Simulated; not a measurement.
## Liquid KCl (104 atoms) by DFT dynamics

What local order and mobility does KCl (104 atoms) show in DFT dynamics?

Calculated with an electronic-structure code; Kohn-Sham DFT, PBE+D3(BJ), PAW (set soft_2), plane waves.

## 1. Starting point

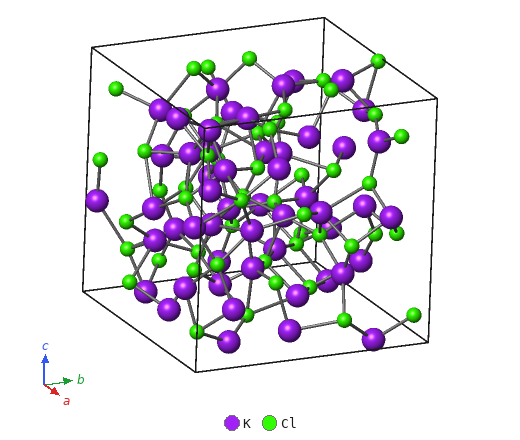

The starting structure, seen slightly off an axis (potassium purple, chlorine green). Some periodic images of atoms are drawn too.

The cell holds 104 atoms: 52 K and 52 Cl. Cell: a = 16.378 Å, b = 16.378 Å, c = 16.378 Å, α = 90.0°, β = 90.0°, γ = 90.0°. 104 atoms (52 K, 52 Cl) placed at random at 1.47 g/cm³, melted at 1800 K for 10 ps at fixed volume with the Lennard-Jones and Coulomb ion parameters for SPC/E (Joung and Cheatham, J. Phys. Chem. B 112, 9020 (2008)), full charges. Snapshot at the end of a hold of 20 ps at 1150 K and fixed volume. The density is the measured one of the melt at 1150 K (1.4653 g/cm³).

Limits known from the start: Only the Γ point is sampled, in a cell whose shortest periodic width is 16 Å.

## 2. Single point at the start

A single point comes first, to see the forces before anything moves.

Contents of input.yaml:

```yaml
crystal:
  lattice:
    - [16.3778, 0.0, 0.0]
    - [0.0, 16.3778, 0.0]
    - [0.0, 0.0, 16.3778]
  atoms:
    - { symbol: K, position: [0.24827, 0.1828, 0.80299] }
    - { symbol: K, position: [0.15366, 0.19548, 0.02563] }
    - { symbol: K, position: [0.65193, 0.40438, 0.2625] }
    - { symbol: K, position: [0.94901, 0.04785, 0.9682] }
    - { symbol: K, position: [0.4529, 0.06654, 0.482] }
    - { symbol: K, position: [0.88625, 0.4565, 0.07746] }
    - { symbol: K, position: [0.50256, 0.51331, 0.67394] }
    - { symbol: K, position: [0.25511, 0.4909, 0.36393] }
    - { symbol: K, position: [0.29919, 0.906, 0.0313] }
    - { symbol: K, position: [0.01168, 0.04143, 0.37032] }
    - { symbol: K, position: [0.35122, 0.65857, 0.87785] }
    - { symbol: K, position: [0.80663, 0.61256, 0.51573] }
    - { symbol: K, position: [0.58466, 0.3912, 0.85552] }
    - { symbol: K, position: [0.00877, 0.52546, 0.41011] }
    - { symbol: K, position: [0.51399, 0.28805, 0.40944] }
    - { symbol: K, position: [0.75552, 0.06354, 0.25622] }
    - { symbol: K, position: [0.83157, 0.70393, 0.26245] }
    - { symbol: K, position: [0.97542, 0.0471, 0.73064] }
    - { symbol: K, position: [0.17214, 0.97209, 0.19913] }
    - { symbol: K, position: [0.78457, 0.56035, 0.82458] }
    - { symbol: K, position: [0.56423, 0.80658, 0.95178] }
    - { symbol: K, position: [0.52016, 0.59509, 0.40976] }
    - { symbol: K, position: [0.08539, 0.57552, 0.6908] }
    - { symbol: K, position: [0.44061, 0.15513, 0.05224] }
    - { symbol: K, position: [0.24168, 0.98526, 0.54803] }
    - { symbol: K, position: [0.80986, 0.85183, 0.77826] }
    - { symbol: K, position: [0.13863, 0.80584, 0.80809] }
    - { symbol: K, position: [0.33935, 0.65345, 0.20611] }
    - { symbol: K, position: [0.26117, 0.81916, 0.3709] }
    - { symbol: K, position: [0.04496, 0.731, 0.2802] }
    - { symbol: K, position: [0.84299, 0.29977, 0.49238] }
    - { symbol: K, position: [0.96831, 0.83561, 0.52239] }
    - { symbol: K, position: [0.2946, 0.37637, 0.62772] }
    - { symbol: K, position: [0.74192, 0.26797, 0.0064] }
    - { symbol: K, position: [0.47008, 0.95124, 0.7826] }
    - { symbol: K, position: [0.6142, 0.62091, 0.11061] }
    - { symbol: K, position: [0.706, 0.24316, 0.69943] }
    - { symbol: K, position: [0.65476, 0.8762, 0.45949] }
    - { symbol: K, position: [0.92035, 0.19413, 0.20759] }
    - { symbol: K, position: [0.42309, 0.38048, 0.1215] }
    - { symbol: K, position: [0.48076, 0.95566, 0.16784] }
    - { symbol: K, position: [0.81348, 0.06518, 0.52348] }
    - { symbol: K, position: [0.93616, 0.35999, 0.76902] }
    - { symbol: K, position: [0.11816, 0.26343, 0.56263] }
    - { symbol: K, position: [0.48866, 0.19892, 0.70182] }
    - { symbol: K, position: [0.27158, 0.6971, 0.57061] }
    - { symbol: K, position: [0.24271, 0.42878, 0.85598] }
    - { symbol: K, position: [0.91438, 0.80597, 0.00761] }
    - { symbol: K, position: [0.6825, 0.04155, 0.92993] }
    - { symbol: K, position: [0.07134, 0.35329, 0.23544] }
    - { symbol: K, position: [0.09468, 0.53676, 0.08764] }
    - { symbol: K, position: [0.24102, 0.18339, 0.26621] }
    - { symbol: Cl, position: [0.78953, 0.38702, 0.87864] }
    - { symbol: Cl, position: [0.64327, 0.10897, 0.58209] }
    - { symbol: Cl, position: [0.49095, 0.53523, 0.21916] }
    - { symbol: Cl, position: [0.25574, 0.36437, 0.20124] }
    - { symbol: Cl, position: [0.09864, 0.87792, 0.40135] }
    - { symbol: Cl, position: [0.144, 0.56254, 0.24925] }
    - { symbol: Cl, position: [0.96518, 0.86946, 0.84907] }
    - { symbol: Cl, position: [0.91341, 0.21364, 0.65018] }
    - { symbol: Cl, position: [0.15797, 0.33153, 0.73209] }
    - { symbol: Cl, position: [0.81666, 0.93838, 0.39405] }
    - { symbol: Cl, position: [0.49968, 0.22823, 0.22518] }
    - { symbol: Cl, position: [0.31623, 0.28671, 0.98356] }
    - { symbol: Cl, position: [0.49261, 0.9931, 0.98533] }
    - { symbol: Cl, position: [0.96754, 0.65081, 0.12358] }
    - { symbol: Cl, position: [0.0902, 0.1418, 0.18631] }
    - { symbol: Cl, position: [0.34209, 0.0752, 0.67878] }
    - { symbol: Cl, position: [0.00326, 0.32376, 0.08839] }
    - { symbol: Cl, position: [0.33202, 0.56437, 0.69038] }
    - { symbol: Cl, position: [0.45541, 0.75175, 0.07587] }
    - { symbol: Cl, position: [0.32391, 0.03959, 0.1402] }
    - { symbol: Cl, position: [0.62328, 0.39986, 0.06076] }
    - { symbol: Cl, position: [0.91462, 0.48739, 0.55927] }
    - { symbol: Cl, position: [0.37422, 0.24135, 0.51798] }
    - { symbol: Cl, position: [0.61695, 0.20866, 0.85125] }
    - { symbol: Cl, position: [0.31789, 0.65411, 0.39201] }
    - { symbol: Cl, position: [0.1705, 0.47816, 0.53856] }
    [... 20 atom lines left out ...]
    - { symbol: Cl, position: [0.41937, 0.3412, 0.78468] }
    - { symbol: Cl, position: [0.80489, 0.0974, 0.08889] }
    - { symbol: Cl, position: [0.04454, 0.0328, 0.55013] }
    - { symbol: Cl, position: [0.00162, 0.93282, 0.12117] }
    - { symbol: Cl, position: [0.81521, 0.81312, 0.61336] }
    - { symbol: Cl, position: [0.05162, 0.29229, 0.3948] }
kpoints:
  mp_grid: { grid: [1, 1, 1] }
hamiltonian:
  xc: pbe
  dispersion: d3bj
scf:
  occupations: { method: fermi_dirac, width: 0.099 }
output:
  forces: true
```

The run is started by

```bash
> dft run input.yaml --threads 32 --pin off --max-ram 143360MiB --backend cuda --events-out ev --progress --plain --runs-dir out
```

Numbers of over 12 decimals in the logs are rounded to 6 here.

Log:

```text
Engine: dft, aarch64-unknown-linux-gnu
Pseudopotentials: kind: paw
Pseudopotential: K, paw, valence charge 9, recommended cutoff 420 eV (normal), K.paw
Pseudopotential: Cl, paw, valence charge 7, recommended cutoff 420 eV (normal), Cl.paw
[... 5 lines on functional and potentials left out ...]
device memory: the entry about to start is reckoned to put 8.0 GiB on a device that reports 182.5 GiB free
GPU FFT provider: cuFFT
GPU libraries: cuBLAS 13.8.1, cuFFT 12.4.0, cuSOLVER 12.3.2
GPU matrix products: emulated (plane waves: as basis.precision tells), large ones in fixed point in workspaces of 1.00 GiB
Crystal: 104 atoms, lattice volume = 4393.056 Å³
Basis set: ecut = 420 eV, 85735 PW (Γ), exchange–correlation on 240×240×240 points (8 copies of the dense FFT grid, shifted against one another)
Bands: 520, of which v1, the nominal top of the filled ones, is band 416 counted from 1 (415 counted from 0)
Symmetry: 1 space group operations
Space group: P1 (ITA 1), of the structure as read, at distance tolerance 1.6e-4 Å
k-points: 1
[... 5 lines on functional and potentials left out ...]
Initial density: superposition of atomic densities (neutral atoms: chi_scale 0, normalization atom), corrected by the library's trained network
Initial wavefunctions: pseudopotential atomic-orbital guess
GPU buffer pool allocated for 1728000 grid points (all kernels)
GPU transforms: local potential and band sums: pruned to the plane-wave sphere, on 120×120×120
Functional: x = pbe(κ = 0.804, μ = 0.219515), c = pbe(β = 0.066725)
SCF iter   1: F=—  HF=-136296.616129 eV  |F-HF|=—  |Δ(HF+E_count)|=         —  Δρ=7.63e-4  dr2=9.75e-2  ethr=1.77e-3  ⟨swp⟩=8.0  Hψ=2207  notcnv=0  defer=29
preconditioner: auto → Resta (q_TF=auto, 2.068 Å⁻¹)  ε∞=2.3  [insulator: Δε(μ)=2.996 eV  Ē_g=13.473 eV  σ=0.099 eV  W_gap=1.00  n_scr=690 (ndim 8)  ℏωp=15.1 eV  f_vac=0.272  D(μ)=0.00/eV (n_scr^D=0)  ε∞_Penn≈2.3]
SCF iter   2: F=—  HF=-136296.612826 eV  |F-HF|=—  |Δ(HF+E_count)|=   3.30e-3  Δρ=3.46e-4  dr2=2.15e-2  ethr=1.17e-5  ⟨swp⟩=3.0  Hψ=906  notcnv=0  defer=29
SCF iter   3: F=—  HF=-136296.610214 eV  |F-HF|=—  |Δ(HF+E_count)|=   2.61e-3  Δρ=1.29e-4  dr2=3.12e-3  ethr=2.58e-6  ⟨swp⟩=2.0  Hψ=594  notcnv=0
automatic band count: iteration 3 solves 482 bands in place of 520: the levels show a gap, and the empty bands left out lie too high to hold charge; the band table lists the bands solved (type scf.n_extra_bands for more)
SCF iter   4: F=—  HF=-136296.612147 eV  |F-HF|=—  |Δ(HF+E_count)|=   1.93e-3  Δρ=4.84e-5  dr2=1.72e-4  ethr=3.75e-7  ⟨swp⟩=2.0  Hψ=796  notcnv=0
SCF iter   5: F=—  HF=-136296.609653 eV  |F-HF|=—  |Δ(HF+E_count)|=   2.49e-3  Δρ=1.43e-5  dr2=1.73e-5  ethr=2.06e-8  ⟨swp⟩=2.0  Hψ=846  notcnv=0  defer=53
SCF iter   6: F=-136296.609658 eV  HF=-136296.609658 eV  |F-HF|=7.98e-8  |Δ(HF+E_count)|=   5.01e-6  Δρ=3.30e-6  dr2=8.62e-7  ethr=1.20e-10  ⟨swp⟩=2.0  Hψ=1649  notcnv=0
SCF 1 converged in 6 iterations: F = -136296.609658 eV  dr2 = 8.62e-7
  greatest PAW one-centre occupation: 0.988 electrons in one spin orbital (limit 2), on the K atom at site 49 (counted from 0), in its partial waves of l = 0
SCF converged after 6 iterations
Free energy (F): -136296.609658 eV
Harris-Foulkes:  -136296.609658 eV  (|F-HF|=7.98e-8)
Internal energy: -136296.609656 eV  (E = F + TS)
E sigma→0 (E₀):  -136296.609657 eV
Entropy (-TS):   -0.000002 eV (-0.000 meV/atom)
Fermi energy:    1.738471 eV
--- Per-component energies (eV) ---
  E_band       = -8418.623599
  E_kinetic    = 21597.574589
  E_local      = -57776.916793  (includes V_loc(G=0)·N_el)
  E_nonlocal   = 2132.605814
  E_hartree    = 20958.080295
  E_xc         = -12626.150695
  E_vxc        = -14951.448948  (∫ρ·V_xc dr)
  E_paw        = -74938.115981  (= ΣΔE_a)
  E_vpaw       = -1336.609668  (= ΣTr[D̂ρ^β])
  E_aug_tail   = 0.004489  (compensation charges beyond the density's cutoff)
  E_ewald      = -35628.864820
  E_disp       = -14.826554  (pairwise vdW)
  E_smearing   = -0.000002  (= −TS)
  E_closure    = -0.000000  (closes the sum)
  Σ components = -136296.609658   (vs F -136296.609658, Δ=0.00e0)
--- Forces (eV/Å), atoms counted from 1 ---
[... 104 lines of forces left out ...]
  max |Σ_I F_I| component: 1.48e-4 eV/Å
```

The job ended after 1.9 s (1 × NVIDIA GB200 with 32 threads of Arm Neoverse V2, shared host; peak memory 1.7 GiB).

That memory is the host's; the program planned up to 8 GiB on the GPU. Forces of this run were stored rounded, and per-atom blocks of the log weren't kept.

Read from the output:

- free energy: -136296.6097 eV
- free energy per atom: -1310.5443 eV/atom
- SCF cycles: 6
- r.m.s. force component: 0.2801 eV/Å
- longest force: 1.059 eV/Å
- Fermi energy: 1.738 eV

The r.m.s. force component of 0.28 eV/Å sets the starting point.

Neighbours are counted within 3.93 Å (Cl-K).

Length of the force by element and coordination:

| element | coordination | atoms | mean length of the force (eV/Å) | spread | least | most |
| --- | --- | --- | --- | --- | --- | --- |
| Cl | all | 52 | 0.426 | 0.178 | 0.117 | 1.06 |
| Cl | 3 | 6 | 0.382 | 0.097 | 0.243 | 0.555 |
| Cl | 4 | 17 | 0.441 | 0.157 | 0.177 | 0.806 |
| Cl | 5 | 23 | 0.434 | 0.214 | 0.117 | 1.06 |
| Cl | 6 | 6 | 0.394 | 0.127 | 0.235 | 0.641 |
| K | all | 52 | 0.456 | 0.222 | 0.0913 | 0.961 |
| K | 2 | 1 | 0.354 | 0 | 0.354 | 0.354 |
| K | 3 | 3 | 0.415 | 0.109 | 0.335 | 0.570 |
| K | 4 | 20 | 0.437 | 0.190 | 0.216 | 0.961 |
| K | 5 | 22 | 0.456 | 0.24 | 0.0913 | 0.889 |
| K | 6 | 6 | 0.557 | 0.275 | 0.238 | 0.927 |

## 3. Brought to 1150 K

A Langevin thermostat brings the cell to the temperature of interest.

Edit input.yaml of step 2 so:

```diff
@@ -16 +16,8 @@
   forces: true
+md:
+  timestep: 2
+  n_steps: 370
+  ensemble: nvt_langevin
+  temperature: 1150
+  initial_velocities: maxwell_boltzmann
+  seed: 5332
```

Log:

```text
Warning: md: disabling space-group detection — thermal motion breaks the input geometry's symmetry, so no spatial operation reduces the k-mesh or symmetrises the density; time reversal is kept, so that k and −k are solved as one point where they differ and the mesh holds both, and exact exchange and, on two spinor components, a DFT+U term hold to it where the run has them: [...]
[...]
Crystal: 104 atoms, lattice volume = 4393.056 Å³
Basis set: ecut = 420 eV, 85735 PW (Γ), exchange–correlation on 240×240×240 points (8 copies of the dense FFT grid, shifted against one another)
Bands: 520, of which v1, the nominal top of the filled ones, is band 416 counted from 1 (415 counted from 0)
Symmetry: 1 space group operations
k-points: 1
[...]
SCF iter   1: F=—  HF=-136296.616126 eV  |F-HF|=—  |Δ(HF+E_count)|=         —  Δρ=7.63e-4  dr2=9.75e-2  ethr=1.77e-3  ⟨swp⟩=8.0  Hψ=2207  notcnv=0  defer=29
[...]
SCF iter   2: F=—  HF=-136296.612849 eV  |F-HF|=—  |Δ(HF+E_count)|=   3.28e-3  Δρ=3.46e-4  dr2=2.15e-2  ethr=1.17e-5  ⟨swp⟩=3.0  Hψ=906  notcnv=0  defer=29
[...]
SCF iter   8: F=-136296.609658 eV  HF=-136296.609658 eV  |F-HF|=3.38e-9  |Δ(HF+E_count)|=   3.39e-8  Δρ=2.87e-7  dr2=6.56e-9  ethr=1.20e-11  ⟨swp⟩=4.0  Hψ=1326  notcnv=0
SCF 1 converged in 8 iterations: F = -136296.609658 eV  dr2 = 6.56e-9
[...]
md step     0: t =     0.00 fs  T =  1138.9 K  F+E_penalty+E_count = -136296.60965783 eV  E_kin = 15.310847 eV  (8 SCF iters)
[... from here on, the SCF cycles and remarks between the steps are left out ...]
md step     1: t =     2.00 fs  T =  1127.4 K  F+E_penalty+E_count = -136296.63211170 eV  E_kin = 15.155238 eV  (6 SCF iters)
md step    28: t =    56.00 fs  T =   884.1 K  F+E_penalty+E_count = -136293.57418847 eV  E_kin = 11.885632 eV  (5 SCF iters)
md step    56: t =   112.00 fs  T =  1003.9 K  F+E_penalty+E_count = -136294.83021086 eV  E_kin = 13.495049 eV  (5 SCF iters)
md step    84: t =   168.00 fs  T =   951.8 K  F+E_penalty+E_count = -136291.51473665 eV  E_kin = 12.794501 eV  (5 SCF iters)
md step   112: t =   224.00 fs  T =  1225.7 K  F+E_penalty+E_count = -136291.66532481 eV  E_kin = 16.476891 eV  (5 SCF iters)
md step   140: t =   280.00 fs  T =  1142.4 K  F+E_penalty+E_count = -136291.24286876 eV  E_kin = 15.357006 eV  (6 SCF iters)
md step   168: t =   336.00 fs  T =  1187.2 K  F+E_penalty+E_count = -136290.58851148 eV  E_kin = 15.959504 eV  (5 SCF iters)
md step   196: t =   392.00 fs  T =  1178.5 K  F+E_penalty+E_count = -136290.34852062 eV  E_kin = 15.842368 eV  (5 SCF iters)
md step   224: t =   448.00 fs  T =  1039.2 K  F+E_penalty+E_count = -136291.96739226 eV  E_kin = 13.970308 eV  (5 SCF iters)
md step   252: t =   504.00 fs  T =  1044.6 K  F+E_penalty+E_count = -136289.81858174 eV  E_kin = 14.043209 eV  (5 SCF iters)
md step   280: t =   560.00 fs  T =  1240.0 K  F+E_penalty+E_count = -136290.67763428 eV  E_kin = 16.669756 eV  (6 SCF iters)
md step   308: t =   616.00 fs  T =  1068.3 K  F+E_penalty+E_count = -136291.01532143 eV  E_kin = 14.360616 eV  (5 SCF iters)
md step   336: t =   672.00 fs  T =  1137.9 K  F+E_penalty+E_count = -136291.53086059 eV  E_kin = 15.297171 eV  (5 SCF iters)
md step   360: t =   720.00 fs  T =   993.3 K  F+E_penalty+E_count = -136290.80429527 eV  E_kin = 13.352627 eV  (6 SCF iters)
md step   364: t =   728.00 fs  T =  1021.6 K  F+E_penalty+E_count = -136290.82196937 eV  E_kin = 13.733128 eV  (5 SCF iters)
md step   368: t =   736.00 fs  T =  1095.3 K  F+E_penalty+E_count = -136290.78813680 eV  E_kin = 14.723945 eV  (5 SCF iters)
md step   369: t =   738.00 fs  T =  1105.0 K  F+E_penalty+E_count = -136290.78570999 eV  E_kin = 14.854668 eV  (5 SCF iters)
md step   370: t =   740.00 fs  T =  1111.7 K  F+E_penalty+E_count = -136290.78805402 eV  E_kin = 14.944948 eV  (6 SCF iters)
SCF converged after 6 iterations
Free energy (F): -136290.788054 eV
[...]
Internal energy: -136290.788028 eV  (E = F + TS)
E sigma→0 (E₀):  -136290.788041 eV
Entropy (-TS):   -0.000026 eV (-0.000 meV/atom)
Fermi energy:    1.910873 eV
[...]
--- Forces (eV/Å), atoms counted from 1 ---
[... 104 lines of forces left out ...]
  max |Σ_I F_I| component: 8.83e-5 eV/Å
--- MD trajectory: 370 steps, t = 0.0 → 740.0 fs ---
  final state: T = 1111.7 K   F+E_penalty+E_count = -136290.78805402 eV   E_kin = 14.944948 eV
```

Run time: 3.3 min. Hardware: 1 × NVIDIA GB200 with 32 threads; peak memory 1.7 GiB; 15 min of CPU time.

That memory is the host's.

The program notes that it switched symmetry off.

The trajectory, sampled:

| time (fs) | T (K) | potential (meV/atom) |
| --- | --- | --- |
| 0.0 | 1139 | 0.0 |
| 48.0 | 920 | 27.3 |
| 104.0 | 992 | 16.0 |
| 144.0 | 1146 | 32.0 |
| 200.0 | 1046 | 46.1 |
| 246.0 | 1145 | 49.7 |
| 296.0 | 1199 | 48.1 |
| 344.0 | 1155 | 62.4 |
| 392.0 | 1178 | 60.2 |
| 440.0 | 1087 | 47.4 |
| 492.0 | 1020 | 62.9 |
| 536.0 | 1239 | 65.4 |
| 592.0 | 1040 | 54.5 |
| 640.0 | 988 | 52.3 |
| 696.0 | 1025 | 47.8 |
| 740.0 | 1112 | 56.0 |

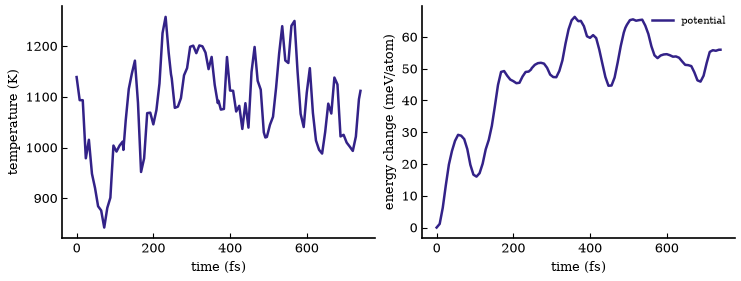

Temperature and energies against time.

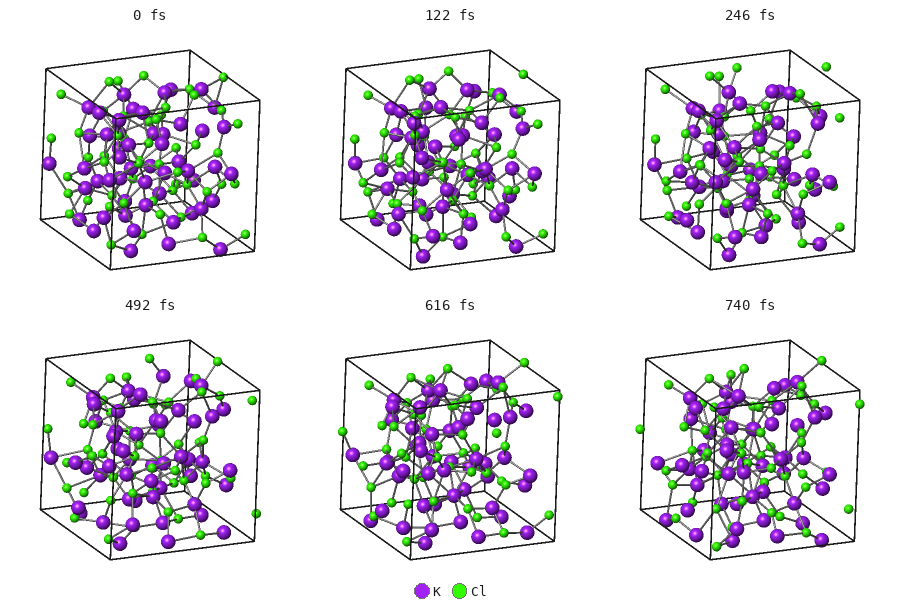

6 frames of the run. Bonds to atoms that aren't drawn are left out.

Mean square displacement from the first frame to the last: K 1.8 Å², Cl 2.0 Å².

Table of mean square displacement by time lag:

| time lag (fs) | Cl (Å²) | K (Å²) |
| --- | --- | --- |
| 2 | 3.0e-4 | 2.7e-4 |
| 32 | 0.0673 | 0.0601 |
| 62 | 0.211 | 0.187 |
| 94 | 0.387 | 0.343 |
| 108 | 0.462 | 0.409 |
| 140 | 0.620 | 0.545 |
| 170 | 0.751 | 0.657 |
| 200 | 0.871 | 0.754 |
| 232 | 0.995 | 0.847 |
| 262 | 1.11 | 0.927 |
| 278 | 1.16 | 0.968 |
| 308 | 1.26 | 1.04 |
| 338 | 1.34 | 1.11 |
| 370 | 1.41 | 1.18 |

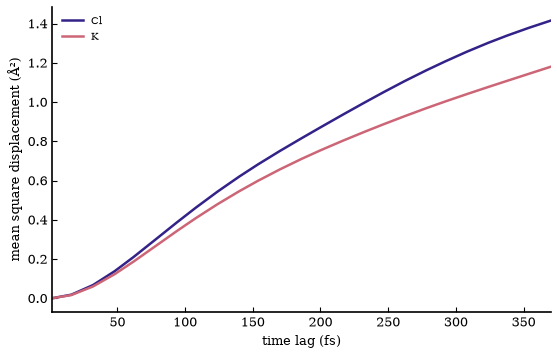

Mean square displacement against time lag.

Over the second half of 740 fs the temperature averages 1093 K with swings of 68 K r.m.s. From first frame to last Cl has the largest mean square displacement, 2.0 Å² at the end; the farthest move is 3.61 Å. The run spans 0.74 ps, too short for its means to be equilibrium values.

[end of part 1 of 4]

[Logs are printed without paths, hosts, clocks, repeated set-up lines and the standing remarks that a program may print on its own settings, such as how far it seeks lower states.]

[Hosts, paths, dates, database ids (printed as entryN), source tags and the programs' standing remarks are cut or masked in the printed files.]
